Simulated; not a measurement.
Below: the site moment of BaSrFeBiO6, space group F-43m.

Method: LDA with U = 4.5 eV on Fe d; plane-wave spin-polarised DFT, collinear, default PAW files, self-consistent single point. Settings: cutoff 420 eV, 6×6×6 k-mesh, Fermi-Dirac occupations, smearing width 0.05 eV, initial order ferro +, supercell matrix ([1, 0, 0], [0, 1, 0], [0, 0, 1]), start orbitals atoms, PAW set soft 2, starting moments 0 0 4 0 0 0 0 0 0 0 μB. The run is spin-polarised, with a total moment of 4.96 μB a cell. The program's warnings: filled band counts differ across k points. Functional: LDA with U = 4.5 eV on Fe d. The state is ferromagnetic and need not be the lowest. The cell is a computed entry of a database, at its computed volume; whether it is the phase that this substance takes at low temperature was not checked, so the results belong to this structure alone. This state has no gap, for one spin at least. Whether the real crystal is a metal was not checked: correlation or a distortion that this level or cell lacks can open a gap in such compounds, and a U can create order in a metal.

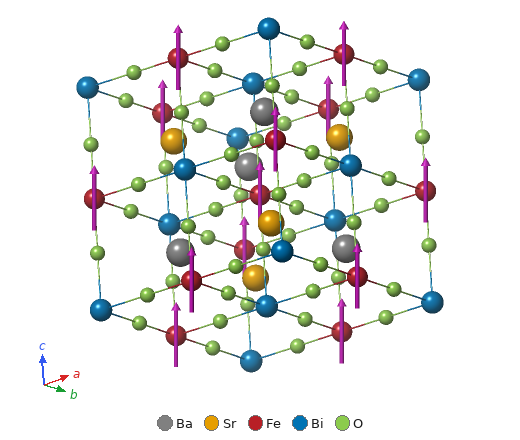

Site moment as arrows, the longest 3.86 μB. Up and down stand for the sign. Arrows give size and sign along the axis of quantisation, drawn up and down the page. Some periodic images of atoms are drawn too.

What are the main numbers here, and why do they look so?

The site moments add up to 4.52 μB, near the cell's 4.96 μB; the rest lies between the atoms. Symmetry leaves 5 kinds of site among the 10 atoms, and equivalent atoms carry values of equal size. Of the site moment by atom, the largest in size is 3.86 μB, on Fe3.

Cost of the run (SCF, LDA+U, spin-polarised, BaSrFeBiO6, 10 atoms, k-mesh 6×6×6, cutoff 420 eV): 11 s of wall time on 4 threads of Arm Neoverse V2, shared host.

[Hosts, paths, dates, database ids (printed as entryN), source tags and the programs' standing remarks are cut or masked in the printed files.]

[Where a cell is said to come from a database of computed structures, the database is the Materials Project.]
